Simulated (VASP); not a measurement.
# LaNi2As2: structure and properties in VASP, part 11 of 15

What structure and properties does PBEsol + U give LaNi2As2, and how near are they to the measured ones? The start is a computed cell from the Materials Project.

VASP 6.6.1, plane waves and PAW; the level of theory is named at each step.

Still holding for the runs below: This run allows spin, but its moments start at zero, where symmetry between the spins tends to hold them, although Ni can carry a moment. Its electron count is odd, so without a moment it is a metal by construction. A U on the itinerant d states of such a compound is hard to justify; it moves the bands at the Fermi level.

So far. Step 11 (Band structure (PBEsol + U)): There is no gap at this level. Step 12 (Density of states (PBEsol + U)): The finer mesh and the other smearing move the Fermi level by -0.00 eV from the 8×8×8 run, a small shift, which tests the Fermi level alone. Of the states within 0.3 eV of the Fermi level, the largest shares in the PAW spheres are Ni d 40 %, As p 12 % and La d 9 %. The rest lies in smaller channels or between the spheres.

## Step 13: Vibrations at Γ (PBEsol + U)

Level of this step: PBEsol, DFT+U (Ni d 4 eV), zero-moment start; plane waves and PAW (La, Ni, As) (VASP).

Zone-centre modes test whether the atoms sit at a minimum within this cell. IBRION = 6 takes the force constants from differences of forces between displaced cells, so the forces must be tight.

Contents of INCAR:

```
SYSTEM = LaNi2As2
PREC = Accurate
ENCUT = 400
EDIFF = 1E-08
NELM = 150
ISMEAR = 1
SIGMA = 0.2
LREAL = .FALSE.
ALGO = Normal
GGA = PS
NBANDS = 29
ISPIN = 2
MAGMOM = 0 -0 -0 0 0
LDAU = .TRUE.
LDAUTYPE = 2
LDAUL = -1 2 -1
LDAUU = 0 4 0
LDAUJ = 0 0 0
LDAUPRINT = 1
LASPH = .TRUE.
LMAXMIX = 6
AMIX = 0.2
BMIX = 1E-04
AMIX_MAG = 0.8
BMIX_MAG = 1E-04
LORBIT = 11
LWAVE = .FALSE.
LCHARG = .FALSE.
KPAR = 8
IBRION = 6
NFREE = 2
POTIM = 0.015
ISIF = 2
NSW = 1
```

Contents of POSCAR:

```
LaNi2As2
1.0
   -2.0421749731      2.0421749731      4.8893766889
    2.0421749731     -2.0421749731      4.8893766889
    2.0421749731      2.0421749731     -4.8893766889
La Ni As
1 2 2
Direct
    0.0000000000      0.0000000000      0.0000000000
    0.2500000000      0.7500000000      0.5000000000
    0.7500000000      0.2500000000      0.5000000000
    0.6364133079      0.6364133079      0.0000000000
    0.3635866921      0.3635866921      0.0000000000
```

Contents of KPOINTS:

```
Automatic mesh
0
Gamma
10 10 10
0 0 0
```

PAW data sets: La, Ni and As (PBE family, release 64).

Launch:

```
> mpirun -np 8 vasp_std
```

The program printed:

```text
[... set-up lines as in an earlier step ...]
 entering main loop
       N       E                     dE             d eps       ncg     rms          rms(c)
DAV:   1     0.285392944916E+03    0.28539E+03   -0.13544E+04 12312   0.161E+03
DAV:   2     0.133216609075E+02   -0.27207E+03   -0.25317E+03 12672   0.295E+02
DAV:   3    -0.258426572764E+02   -0.39164E+02   -0.36772E+02 14704   0.133E+02
DAV:   4    -0.287887785840E+02   -0.29461E+01   -0.29034E+01 20714   0.367E+01
DAV:   5    -0.289075640767E+02   -0.11879E+00   -0.11862E+00 18620   0.656E+00    0.145E+01
DAV:   6    -0.283031405787E+02    0.60442E+00   -0.18805E+01 19870   0.504E+01    0.919E+00
DAV:   7    -0.276265049330E+02    0.67664E+00   -0.35869E+00 17542   0.260E+01    0.619E+00
DAV:   8    -0.277685793876E+02   -0.14207E+00   -0.26404E+00 20982   0.121E+01    0.406E+00
DAV:   9    -0.275887028591E+02    0.17988E+00   -0.77663E-01 19663   0.109E+01    0.115E+00
DAV:  10    -0.275721187117E+02    0.16584E-01   -0.11554E-01 19837   0.212E+00    0.637E-01
DAV:  11    -0.275734359521E+02   -0.13172E-02   -0.17858E-02 17128   0.871E-01    0.273E-01
DAV:  12    -0.275734593168E+02   -0.23365E-04   -0.29547E-03 23483   0.480E-01    0.165E-01
DAV:  13    -0.275738424377E+02   -0.38312E-03   -0.12050E-03 19433   0.220E-01    0.720E-02
DAV:  14    -0.275739074222E+02   -0.64985E-04   -0.42440E-04 22935   0.143E-01    0.368E-02
DAV:  15    -0.275739447266E+02   -0.37304E-04   -0.17497E-04 19141   0.779E-02    0.270E-02
DAV:  16    -0.275739531113E+02   -0.83847E-05   -0.51654E-05 23444   0.601E-02    0.187E-02
DAV:  17    -0.275739563910E+02   -0.32796E-05   -0.30055E-05 17092   0.286E-02    0.175E-02
DAV:  18    -0.275739520506E+02    0.43404E-05   -0.22258E-05 22462   0.501E-02    0.507E-03
DAV:  19    -0.275739526438E+02   -0.59323E-06   -0.24070E-06 17971   0.863E-03    0.373E-03
DAV:  20    -0.275739527156E+02   -0.71761E-07   -0.10633E-06 20284   0.544E-03    0.183E-03
DAV:  21    -0.275739527583E+02   -0.42729E-07   -0.51502E-07 21613   0.473E-03    0.728E-04
DAV:  22    -0.275739527357E+02    0.22644E-07   -0.49304E-08 17775   0.146E-03    0.663E-04
DAV:  23    -0.275739527263E+02    0.94060E-08   -0.13117E-08 14667   0.947E-04
   1 F= -.27573953E+02 E0= -.27573316E+02  d E =-.190962E-02  mag=    -0.0000
 Found     6 degrees of freedom:
 Finite differences POTIM= 0.01500 DOF=   6
 bond charge predicted
       N       E                     dE             d eps       ncg     rms          rms(c)
DAV:   1    -0.275704323123E+02    0.35204E-02   -0.44553E-01 22716   0.362E+00    0.161E-01
DAV:   2    -0.275731850512E+02   -0.27527E-02   -0.29615E-02 28193   0.982E-01    0.616E-02
DAV:   3    -0.275732631689E+02   -0.78118E-04   -0.11926E-03 34143   0.188E-01    0.534E-02
DAV:   4    -0.275732433827E+02    0.19786E-04   -0.18476E-04 28938   0.670E-02    0.240E-02
DAV:   5    -0.275732490739E+02   -0.56912E-05   -0.31057E-05 31370   0.372E-02    0.165E-02
DAV:   6    -0.275732497849E+02   -0.71102E-06   -0.77570E-06 32332   0.240E-02    0.111E-02
DAV:   7    -0.275732511799E+02   -0.13950E-05   -0.58318E-06 33484   0.194E-02    0.301E-03
DAV:   8    -0.275732509401E+02    0.23979E-06   -0.12775E-06 29286   0.649E-03    0.195E-03
DAV:   9    -0.275732509443E+02   -0.41887E-08   -0.21465E-07 32477   0.359E-03    0.548E-04
DAV:  10    -0.275732509476E+02   -0.33524E-08   -0.45530E-08 28961   0.156E-03
   2 F= -.27573251E+02 E0= -.27572613E+02  d E =-.191520E-02  mag=     0.0000
[... from here on, the cycles between the ionic steps are left out ...]
   3 F= -.27573251E+02 E0= -.27572613E+02  d E =-.191520E-02  mag=     0.0000
   4 F= -.27573236E+02 E0= -.27572600E+02  d E =-.190828E-02  mag=    -0.0000
   5 F= -.27573236E+02 E0= -.27572600E+02  d E =-.190829E-02  mag=     0.0000
   6 F= -.27573276E+02 E0= -.27572643E+02  d E =-.189843E-02  mag=    -0.0000
   7 F= -.27573276E+02 E0= -.27572643E+02  d E =-.189844E-02  mag=    -0.0000
   8 F= -.27573394E+02 E0= -.27572758E+02  d E =-.190529E-02  mag=     0.0000
   9 F= -.27573394E+02 E0= -.27572758E+02  d E =-.190528E-02  mag=     0.0000
  10 F= -.27572925E+02 E0= -.27572289E+02  d E =-.190668E-02  mag=    -0.0000
  11 F= -.27572925E+02 E0= -.27572289E+02  d E =-.190661E-02  mag=    -0.0000
  12 F= -.27572673E+02 E0= -.27572117E+02  d E =-.166721E-02  mag=     0.0000
 Finite differences progress:
  Degree of freedom:   6/  6
  Displacement:        1/  2
  Total:              11/ 12
 bond charge predicted
       N       E                     dE             d eps       ncg     rms          rms(c)
DAV:   1    -0.275708631125E+02    0.18095E-02   -0.42119E-01 12077   0.249E+00    0.219E-01
DAV:   2    -0.275734168031E+02   -0.25537E-02   -0.26522E-02 17956   0.110E+00    0.174E-01
DAV:   3    -0.275734374085E+02   -0.20605E-04   -0.76895E-04 19341   0.168E-01    0.133E-01
DAV:   4    -0.275734096496E+02    0.27759E-04   -0.30129E-04 16546   0.147E-01    0.372E-02
DAV:   5    -0.275734092626E+02    0.38697E-06   -0.59699E-05 18963   0.857E-02    0.229E-02
DAV:   6    -0.275734056585E+02    0.36041E-05   -0.11559E-05 19062   0.259E-02    0.904E-03
DAV:   7    -0.275734044949E+02    0.11636E-05   -0.84474E-06 17193   0.194E-02    0.367E-03
DAV:   8    -0.275734045013E+02   -0.63837E-08   -0.17842E-06 18274   0.978E-03    0.204E-03
DAV:   9    -0.275734045215E+02   -0.20227E-07   -0.77367E-07 17011   0.617E-03    0.108E-03
DAV:  10    -0.275734045280E+02   -0.65274E-08   -0.18389E-07 19608   0.323E-03    0.734E-04
DAV:  11    -0.275734045461E+02   -0.18059E-07   -0.14668E-08  9404   0.982E-04    0.480E-04
DAV:  12    -0.275734045629E+02   -0.16872E-07   -0.14081E-08 10566   0.107E-03    0.190E-04
DAV:  13    -0.275734045696E+02   -0.66357E-08   -0.55752E-09  7770   0.640E-04
  13 F= -.27573405E+02 E0= -.27572736E+02  d E =-.200541E-02  mag=    -0.0000
 Finite differences progress:
  Degree of freedom:   6/  6
  Displacement:        2/  2
  Total:              12/ 12
```

It took 27 min on 8 MPI ranks of Intel Xeon Platinum 8259CL at 2.50GHz (Skylake/Cascade Lake), shared host; peak memory 10 GiB.

From OUTCAR (step 13):

```text
   k-points           NKPTS =    102   k-points in BZ     NKDIM =    102   number of bands    NBANDS=     29

   NELECT =      41.0000    total number of electrons

atom =   2  type =  2  l = 2

 onsite density matrix

spin component  1

  0.9213 -0.0000 -0.0000 -0.0000  0.0000
 -0.0000  0.8637 -0.0000  0.0000  0.0000
 -0.0000 -0.0000  0.8783  0.0000  0.0002
 -0.0000  0.0000  0.0000  0.8633  0.0000
  0.0000  0.0000  0.0002  0.0000  0.8496

spin component  2

 occupancies and eigenvectors

  o =  0.8496  v =  0.0000  0.0000  0.0000  0.0000  0.0000 -0.0000 -0.0000 -0.0057 -0.0000  1.0000      0.0000  0.0000  0.0000  0.0000  0.0000  0.0000  0.0000  0.0000  0.0000  0.0000
  o =  0.8496  v = -0.0000 -0.0000 -0.0057 -0.0000  1.0000  0.0000  0.0000  0.0000  0.0000  0.0000      0.0000  0.0000  0.0000  0.0000  0.0000  0.0000  0.0000  0.0000  0.0000  0.0000
  o =  0.8633  v =  0.0000  0.0000  0.0000  0.0000  0.0000  0.0000 -0.0000 -0.0000  1.0000  0.0000      0.0000  0.0000  0.0000  0.0000  0.0000  0.0000  0.0000  0.0000  0.0000  0.0000
  o =  0.8633  v =  0.0000 -0.0000 -0.0000  1.0000  0.0000  0.0000  0.0000  0.0000  0.0000  0.0000      0.0000  0.0000  0.0000  0.0000  0.0000  0.0000  0.0000  0.0000  0.0000  0.0000
  o =  0.8637  v =  0.0000  0.0000  0.0000  0.0000  0.0000  0.0000  1.0000  0.0000  0.0000  0.0000      0.0000  0.0000  0.0000  0.0000  0.0000  0.0000  0.0000  0.0000  0.0000  0.0000
  o =  0.8637  v =  0.0000  1.0000  0.0000  0.0000  0.0000  0.0000  0.0000  0.0000  0.0000  0.0000      0.0000  0.0000  0.0000  0.0000  0.0000  0.0000  0.0000  0.0000  0.0000  0.0000
  o =  0.8783  v =  0.0000  0.0000  0.0000  0.0000  0.0000 -0.0000  0.0000 -1.0000 -0.0000 -0.0057      0.0000  0.0000  0.0000  0.0000  0.0000  0.0000  0.0000  0.0000  0.0000  0.0000
  o =  0.8783  v = -0.0000  0.0000 -1.0000 -0.0000 -0.0057  0.0000  0.0000  0.0000  0.0000  0.0000      0.0000  0.0000  0.0000  0.0000  0.0000  0.0000  0.0000  0.0000  0.0000  0.0000
  o =  0.9213  v =  1.0000 -0.0000 -0.0000 -0.0000  0.0000  0.0000  0.0000  0.0000  0.0000  0.0000      0.0000  0.0000  0.0000  0.0000  0.0000  0.0000  0.0000  0.0000  0.0000  0.0000
  o =  0.9213  v =  0.0000  0.0000  0.0000  0.0000  0.0000  1.0000 -0.0000 -0.0000 -0.0000  0.0000      0.0000  0.0000  0.0000  0.0000  0.0000  0.0000  0.0000  0.0000  0.0000  0.0000

atom =   3  type =  2  l = 2

 onsite density matrix

spin component  1

  0.9213  0.0000 -0.0000 -0.0000  0.0000
  0.0000  0.8633  0.0000  0.0000 -0.0000
 -0.0000  0.0000  0.8783  0.0000 -0.0002
 -0.0000  0.0000  0.0000  0.8637 -0.0000
  0.0000 -0.0000 -0.0002 -0.0000  0.8496

spin component  2

 occupancies and eigenvectors

  o =  0.8496  v =  0.0000  0.0000  0.0000  0.0000  0.0000  0.0000  0.0000  0.0057  0.0000  1.0000      0.0000  0.0000  0.0000  0.0000  0.0000  0.0000  0.0000  0.0000  0.0000  0.0000
  o =  0.8496  v =  0.0000  0.0000  0.0057  0.0000  1.0000  0.0000  0.0000  0.0000  0.0000  0.0000      0.0000  0.0000  0.0000  0.0000  0.0000  0.0000  0.0000  0.0000  0.0000  0.0000
  o =  0.8633  v =  0.0000  0.0000  0.0000  0.0000  0.0000 -0.0000  1.0000 -0.0000 -0.0000 -0.0000      0.0000  0.0000  0.0000  0.0000  0.0000  0.0000  0.0000  0.0000  0.0000  0.0000
  o =  0.8633  v = -0.0000  1.0000 -0.0000 -0.0000 -0.0000  0.0000  0.0000  0.0000  0.0000  0.0000      0.0000  0.0000  0.0000  0.0000  0.0000  0.0000  0.0000  0.0000  0.0000  0.0000
  o =  0.8637  v =  0.0000  0.0000  0.0000  0.0000  0.0000  0.0000  0.0000 -0.0000  1.0000 -0.0000      0.0000  0.0000  0.0000  0.0000  0.0000  0.0000  0.0000  0.0000  0.0000  0.0000
  o =  0.8637  v =  0.0000  0.0000 -0.0000  1.0000 -0.0000  0.0000  0.0000  0.0000  0.0000  0.0000      0.0000  0.0000  0.0000  0.0000  0.0000  0.0000  0.0000  0.0000  0.0000  0.0000
  o =  0.8783  v =  0.0000  0.0000  0.0000  0.0000  0.0000 -0.0000 -0.0000 -1.0000 -0.0000  0.0057      0.0000  0.0000  0.0000  0.0000  0.0000  0.0000  0.0000  0.0000  0.0000  0.0000
[...]
X         Y         Z           dx          dy          dz
      0.000000  0.000000  0.000000    -0.063908    0.801186   -0.000000
      2.042175  0.000000  2.444688     0.027547   -0.345340    0.000000
      0.000000  2.042175  2.444688     0.027547   -0.345340   -0.000000
      0.000000  0.000000  6.223329     0.018982   -0.237969    0.000000
      0.000000  0.000000  3.555425     0.018982   -0.237969    0.000000

  10 f  =    3.994910 THz    25.100759 2PiTHz  133.255849 cm-1    16.521612 meV
             X         Y         Z           dx          dy          dz
      0.000000  0.000000  0.000000     0.801186    0.063908   -0.000000
      2.042175  0.000000  2.444688    -0.345340   -0.027547    0.000000
      0.000000  2.042175  2.444688    -0.345340   -0.027547   -0.000000
      0.000000  0.000000  6.223329    -0.237969   -0.018982    0.000000
      0.000000  0.000000  3.555425    -0.237969   -0.018982    0.000000

  11 f  =    1.218275 THz     7.654648 2PiTHz   40.637285 cm-1     5.038379 meV
             X         Y         Z           dx          dy          dz
      0.000000  0.000000  0.000000    -0.000000   -0.000000   -0.000000
      2.042175  0.000000  2.444688     0.124218    0.526778   -0.000000
      0.000000  2.042175  2.444688    -0.124218   -0.526778   -0.000000
      0.000000  0.000000  6.223329    -0.104441    0.442907   -0.000000
      0.000000  0.000000  3.555425     0.104441   -0.442907   -0.000000

  12 f  =    1.218275 THz     7.654648 2PiTHz   40.637285 cm-1     5.038379 meV
             X         Y         Z           dx          dy          dz
      0.000000  0.000000  0.000000     0.000000    0.000000   -0.000000
      2.042175  0.000000  2.444688    -0.526778    0.124218   -0.000000
      0.000000  2.042175  2.444688     0.526778   -0.124218   -0.000000
      0.000000  0.000000  6.223329     0.442907    0.104441    0.000000
      0.000000  0.000000  3.555425    -0.442907   -0.104441   -0.000000

  13 f/i=    0.006434 THz     0.040425 2PiTHz    0.214610 cm-1     0.026608 meV
             X         Y         Z           dx          dy          dz
      0.000000  0.000000  0.000000     0.136284    0.567443    0.000000
      2.042175  0.000000  2.444688     0.088926    0.370260    0.000000
      0.000000  2.042175  2.444688     0.088926    0.370260    0.000000
      0.000000  0.000000  6.223329     0.100369    0.417903    0.000000
      0.000000  0.000000  3.555425     0.100369    0.417903    0.000000

  14 f/i=    0.006434 THz     0.040425 2PiTHz    0.214610 cm-1     0.026608 meV
             X         Y         Z           dx          dy          dz
      0.000000  0.000000  0.000000     0.567443   -0.136284   -0.000000
      2.042175  0.000000  2.444688     0.370260   -0.088926   -0.000000
      0.000000  2.042175  2.444688     0.370260   -0.088926   -0.000000
      0.000000  0.000000  6.223329     0.417903   -0.100369   -0.000000
      0.000000  0.000000  3.555425     0.417903   -0.100369   -0.000000

  15 f/i=    0.008735 THz     0.054881 2PiTHz    0.291354 cm-1     0.036123 meV
             X         Y         Z           dx          dy          dz
      0.000000  0.000000  0.000000    -0.000000    0.000000   -0.583150
      2.042175  0.000000  2.444688    -0.000000    0.000000   -0.380823
      0.000000  2.042175  2.444688    -0.000000    0.000000   -0.380823
      0.000000  0.000000  6.223329    -0.000000    0.000000   -0.430049
      0.000000  0.000000  3.555425    -0.000000    0.000000   -0.430049

 ELASTIC MODULI CONTR FROM IONIC RELAXATION (kBar)
 Direction    XX          YY          ZZ          XY          YZ          ZX
 --------------------------------------------------------------------------------
 XX        -282.8767    -47.8365    -49.2249      0.0000     -0.0000     -0.0000
 YY         -47.8365   -282.8767    -49.2249      0.0000     -0.0000      0.0000
 ZZ         -49.2249    -49.2249    -14.6538      0.0000     -0.0000      0.0000
 XY           0.0000      0.0000      0.0000      0.0000      0.0000      0.0000
 YZ          -0.0000     -0.0000     -0.0000      0.0000   -439.6286      0.0000
 ZX          -0.0000      0.0000      0.0000      0.0000      0.0000   -439.6268
 --------------------------------------------------------------------------------

 magnetization (x)
# of ion       s       p       d       f       tot
--------------------------------------------------
    1       -0.000   0.000  -0.000  -0.000  -0.000
    2        0.000   0.000   0.000   0.000   0.000
    3        0.000   0.000   0.000   0.000   0.000
    4        0.000   0.000  -0.000   0.000   0.000
    5        0.000   0.000  -0.000   0.000   0.000
--------------------------------------------------
tot         -0.000   0.000   0.000  -0.000  -0.000

[... 6 parts as in an earlier step ...]

[... 10 further parts left out ...]
[key lines of the parts left out:]
E-fermi :   9.2499
```

The last energy, forces, stress and levels in OUTCAR belong to the last displaced cell, not to the cell of POSCAR.

Numbers from this step:

```
bands                     : 29
irreducible k-points      : 102
pressure of the cell      : 0.04996 GPa
largest force of the cell : 0.02513 eV/Å
```

Modes at Γ, with each element's share of the kinetic energy:

```tsv
mode	frequency (cm⁻¹)	symmetry	La %	Ni %	As %
1	-0.3	acoustic	34	29	37
2	-0.2	acoustic	34	29	37
3	-0.2	acoustic	34	29	37
4	40.6	Eg	0	59	41
5	40.6	Eg	0	59	41
6	133.3	Eu	65	24	11
7	133.3	Eu	65	24	11
8	134.5	A2u	63	5	31
9	140.2	Bg	0	100	0
10	195.7	A2u	3	66	32
11	202.2	A1g	0	0	100
12	233.3	Eu	1	47	52
13	233.3	Eu	1	47	52
14	246.2	Eg	0	41	59
15	246.2	Eg	0	41	59
```

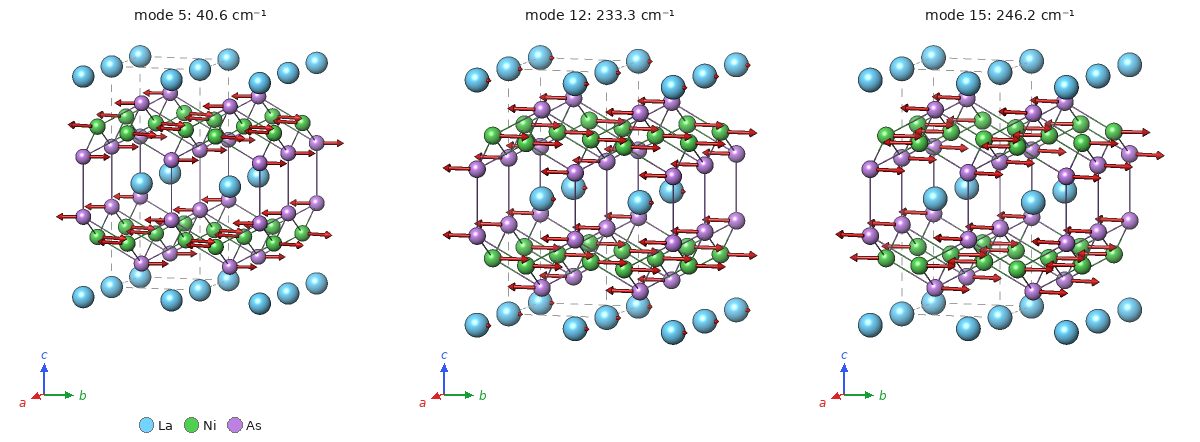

Displacement patterns of modes 5, 12 and 15 at Γ; arrows are exaggerated. 2×2×1 conventional cells are drawn. Some periodic images of atoms are drawn too.

The three acoustic modes lie within 0.3 cm⁻¹ of zero, and all others are real. By the characters of their eigenvectors the optical modes sort into (cm⁻¹) Raman active: Eg 41, Bg 140, A1g 202, Eg 246; infrared active: Eu 133, A2u 135, A2u 196, Eu 233. B labels carry no number here, since it depends on the setting of the axes. With a centre of inversion no mode is active in both.

(Part 11 of 15 ends here.)

[Lines on the potential files, build, host, timing and source positions are cut from VASP's logs without a mark.]

[Logs are printed without paths, hosts, clocks, repeated set-up lines and the standing remarks that a program may print on its own settings, such as how far it seeks lower states.]

[Hosts, paths, dates, database ids (printed as entryN), source tags and the programs' standing remarks are cut or masked in the printed files.]

[A measured line is paired with the nearest computed mode of its activity, which favours agreement.]

[In band tables of VASP the shares of atoms and orbitals are scaled to a sum of 1 inside the atoms' spheres.]
